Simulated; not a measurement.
**Single-point calculation, with input and output: KI**

KI (2 atoms in the cell), computed with DFT LDA, scalar-relativistic, plane waves, PAW, no spin polarisation.

The structure derives from an entry of the Crystallography Open Database.

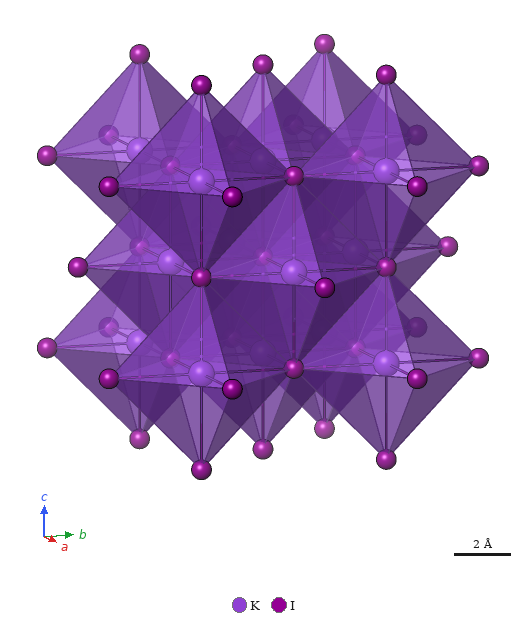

Fig. 1: The structure (polyhedral view of the cell 4 times as large as that of the calculation, set on its symmetry axes, seen slightly off an axis; polyhedra are completed across the faces of the cell).

Input file
```yaml
crystal:
  lattice:
    - [0.0, 3.532775, 3.532775]
    - [3.532775, 0.0, 3.532775]
    - [3.532775, 3.532775, 0.0]
  atoms:
    - { symbol: K, position: [0.0, 0.0, 0.0] }
    - { symbol: I, position: [0.5, 0.5, 0.5] }
basis:
  ecutwfc: 420
kpoints:
  mp_grid: { grid: [4, 4, 4] }
hamiltonian:
  xc: lda
scf:
  occupations: { method: gaussian, width: 0.1 }
output:
  forces: true
  stress: true
  eigenvalues: true
```

Hardware: 2 threads of Intel Xeon @ 2.50GHz (Skylake/Cascade Lake), 189 GiB of memory available, shared host.

Launched with:
```bash
dft run input.yaml --threads 2 --pin off --max-ram 5120MiB --backend cpu --events-out ev --progress --plain --runs-dir out
```

The program's output
```
Engine: dft, x86_64-unknown-linux-gnu
Pseudopotentials: kind: paw
Pseudopotential: K, paw, valence charge 9, recommended cutoff 420 eV (normal), K.paw
Pseudopotential: I, paw, valence charge 17, recommended cutoff 420 eV (normal), I.paw
Functional definition: SPW92
  exchange = slater_x
  correlation = pw_c
Crystal: 2 atoms, lattice volume = 88.182 Å³
Basis set: ecut = 420 eV, 1759 PW (Γ)
Bands: 17, of which v1, the nominal top of the filled ones, is band 13 counted from 1 (12 counted from 0)
Symmetry: 48 space group operations
Space group: Fm-3m (ITA 225), of the structure as read, at distance tolerance 4.5e-5 Å
k-points: 8 of 64
Non-local potential: K, projectors of the file, l = 0: 3, l = 1: 2, l = 2: 2
Non-local potential: I, projectors of the file, l = 0: 2, l = 1: 2, l = 2: 2, l = 3: 2
PAW form: soft (Blöchl's): semilocal exchange-correlation on the pseudo side does not see the compensation charge
PAW frozen core: K, regenerated for the run's functional, and the local potential with it (the file was generated under x = pbe(κ = 0.804, μ = 0.2195149727645171), c = pbe(β = 0.06672455060314922))
PAW frozen core: I, regenerated for the run's functional, and the local potential with it (the file was generated under x = pbe(κ = 0.804, μ = 0.2195149727645171), c = pbe(β = 0.06672455060314922))
PAW one-centre angular grid: K, 110 points (default); XC on 64 Gauss nodes
PAW one-centre angular grid: I, 590 points (default); XC on 64 Gauss nodes
Initial density: superposition of atomic densities (neutral atoms: chi_scale 0, normalization atom), corrected by the library's trained network
Initial wavefunctions: pseudopotential atomic-orbital guess
Functional: x = slater, c = lda
SCF iter   1: F=—  HF=-8855.058115 eV  |F-HF|=—  |Δ(HF+E_count)|=         —  Δρ=4.31e-3  dr2=7.36e-3  ethr=1.77e-3  ⟨swp⟩=6.4  Hψ=763  notcnv=0
preconditioner: auto → none  [insulator: Δε(μ)=3.589 eV  Ē_g=13.460 eV  σ=0.100 eV  W_gap=1.00  n_scr=14 (ndim 8)  ℏωp=14.8 eV  f_vac=0.139  D(μ)=0.00/eV (n_scr^D=0)  ε∞_Penn≈2.2]
SCF iter   2: F=—  HF=-8855.055427 eV  |F-HF|=—  |Δ(HF+E_count)|=   2.69e-3  Δρ=2.15e-3  dr2=1.72e-3  ethr=2.83e-5  ⟨swp⟩=2.0  Hψ=243  notcnv=0
SCF iter   3: F=—  HF=-8855.055398 eV  |F-HF|=—  |Δ(HF+E_count)|=   2.88e-5  Δρ=6.36e-4  dr2=6.39e-4  ethr=6.60e-6  ⟨swp⟩=2.0  Hψ=240  notcnv=0
SCF iter   4: F=—  HF=-8855.055100 eV  |F-HF|=—  |Δ(HF+E_count)|=   2.98e-4  Δρ=1.40e-4  dr2=2.32e-5  ethr=2.46e-6  ⟨swp⟩=3.0  Hψ=240  notcnv=0
SCF iter   5: F=—  HF=-8855.055087 eV  |F-HF|=—  |Δ(HF+E_count)|=   1.31e-5  Δρ=2.57e-5  dr2=7.37e-7  ethr=8.94e-8  ⟨swp⟩=2.0  Hψ=240  notcnv=0
SCF iter   6: F=-8855.055087 eV  HF=-8855.055087 eV  |F-HF|=4.17e-9  |Δ(HF+E_count)|=   3.68e-7  Δρ=4.17e-6  dr2=8.35e-9  ethr=3.85e-10  ⟨swp⟩=7.2  Hψ=683  notcnv=0
SCF 1 converged in 6 iterations: F = -8855.055087 eV  dr2 = 8.35e-9
  greatest PAW one-centre occupation: 1.000 electrons in one spin orbital (limit 2), on the I atom at site 1 (counted from 0), in its partial waves of l = 2
```

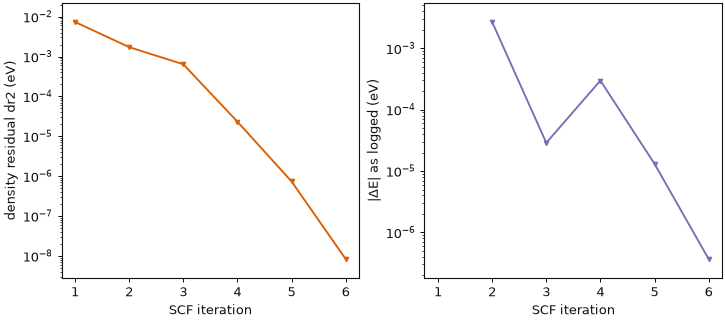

Fig. 2: Convergence of the self-consistent field: density residual dr2 and size of the energy change against the SCF iteration. The residual falls at every step.

```
SCF converged after 6 iterations
Free energy (F): -8855.055087 eV
Harris-Foulkes:  -8855.055087 eV  (|F-HF|=4.17e-9)
Internal energy: -8855.055087 eV  (E = F + TS)
E sigma→0 (E₀):  -8855.055087 eV
Fermi energy:    3.803860 eV
--- Per-component energies (eV) ---
  E_band       = -527.480399
  E_kinetic    = 443.126765
  E_local      = -2837.770020  (includes V_loc(G=0)·N_el)
  E_nonlocal   = -69.792785
  E_hartree    = 1340.208689
  E_xc         = -260.082891
  E_vxc        = -291.967389  (∫ρ·V_xc dr)
  E_paw        = -5403.351261  (= ΣΔE_a)
  E_vpaw       = -451.491449  (= ΣTr[D̂ρ^β])
  E_aug_tail   = 0.000059  (compensation charges beyond the density's cutoff)
  E_ewald      = -2068.432357
  E_core_change = 1.038715  (= ΣΔE_core)
  E_smearing   = -0.000000  (= −TS)
  E_closure    = 0.000000  (closes the sum)
  Σ components = -8855.055087   (vs F -8855.055087, Δ=0.00e0)
--- Forces (eV/Å), atoms counted from 1 ---
  atom   1  K     -0.00000000    -0.00000000     0.00000000
  atom   2  I      0.00000000    -0.00000000     0.00000000
  max |Σ_I F_I| component: 6.88e-29 eV/Å
--- Stress (GPa, compression-positive) ---
       -1.306057      -0.000000       0.000000
        0.000000      -1.306057      -0.000000
        0.000000      -0.000000      -1.306057
  P = ⅓ Tr σ = -1.3061 GPa (-13.061 kbar)
--- Band table (eV; the first three rows and the last of 8) ---
  k-point 0: bands = ["-40.7226", "-40.7226", "-40.7197", "-40.7197", "-40.7197", "-26.1874", "-9.8725", "-9.8725", "-9.8725", "-8.6159", "1.9998", "1.9998", "1.9998", "5.6049", "8.3004", "8.3004", "8.3004"]
  k-point 1: bands = ["-40.7225", "-40.7225", "-40.7197", "-40.7197", "-40.7197", "-26.1863", "-9.9663", "-9.8738", "-9.8738", "-8.4586", "1.1936", "1.8150", "1.8150", "6.7450", "8.3421", "8.9143", "8.9143"]
  k-point 2: bands = ["-40.7225", "-40.7225", "-40.7197", "-40.7197", "-40.7197", "-26.1852", "-10.0446", "-9.8751", "-9.8751", "-8.3140", "0.6162", "1.6482", "1.6482", "7.2494", "9.4415", "9.9806", "9.9806"]
  k-point 7: bands = ["-40.7226", "-40.7225", "-40.7197", "-40.7197", "-40.7197", "-26.1844", "-9.9327", "-9.9072", "-9.9072", "-8.4050", "1.2421", "1.2421", "1.3710", "8.2401", "8.2401", "8.3955", "9.9118"]
```

Key numbers

- outcome: converged
- space group (tolerance 0.01 Å): Fm-3m (225)
- electrons treated: 26
- free energy: −8855.0551 eV
- Fermi energy: 3.804 eV
- gap on the k-point mesh: 3.61 eV
- pressure: −1.31 GPa
- largest force (length of the vector): under 0.001 eV/Å
- wall time: 2 s (CPU time 2.4 s)
- peak memory: 0.33 GiB
